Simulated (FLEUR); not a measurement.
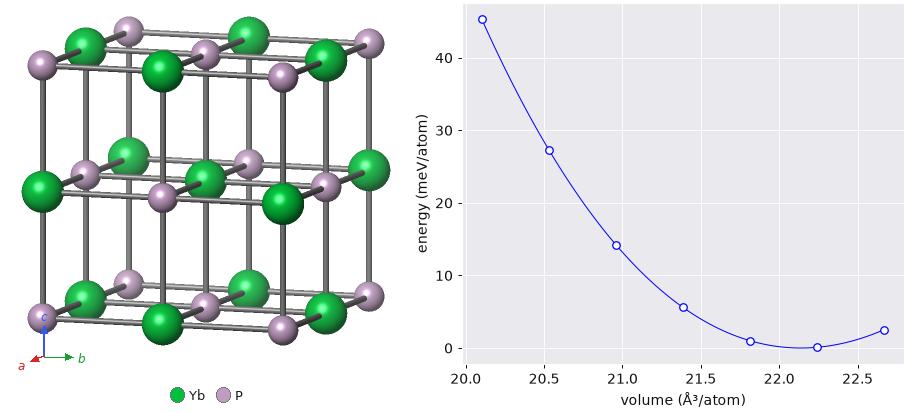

The picture above shows the energy against volume for YbP, space group Fm-3m (No. 225). The conventional cell is drawn beside the plot.

Structure:
```cif
data_structure
_symmetry_space_group_name_H-M 'P 1'
_symmetry_Int_Tables_number 1
_cell_length_a 3.9255
_cell_length_b 3.9255
_cell_length_c 3.9255
_cell_angle_alpha 60.000
_cell_angle_beta 60.000
_cell_angle_gamma 60.000
_cell_volume 42.77
loop_
_atom_site_label
_atom_site_type_symbol
_atom_site_fract_x
_atom_site_fract_y
_atom_site_fract_z
_atom_site_occupancy
Yb1 Yb 0.50000 0.50000 0.50000 1
P1 P 0.00000 0.00000 0.00000 1
```

How it was computed, with FLEUR MaX-R8.1 (later development tree): all-electron LAPW DFT, collinear spins; energies at scaled volumes of the given cell, shape and fractions fixed, counted from the fit's minimum, third-order Birch-Murnaghan fit. Level: PBE, collinear spin.

- k mesh: 8×8×8
- occupations: Fermi–Dirac
- smearing width: 0.05 eV
- potentials: all electron
- program settings: basis FLAPW, kmax 4.85 1/bohr

This calculation gives: equilibrium volume 22.14 Å³/atom and bulk modulus 66.2 GPa.

Now the level changes from PBE to AM05. How do these quantities change?

The equilibrium volume falls from 22.14 to 21.07 Å³/atom (−4.8 %) and the bulk modulus rises from 66.2 to 70.9 GPa (+7.1 %).

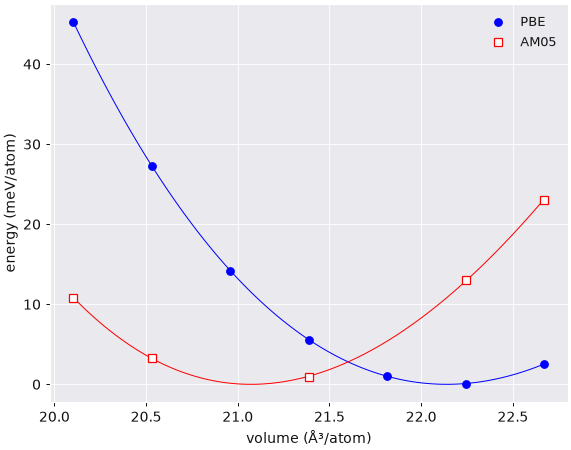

The two results together.

V0 and the bulk modulus come from third-order Birch–Murnaghan fits.
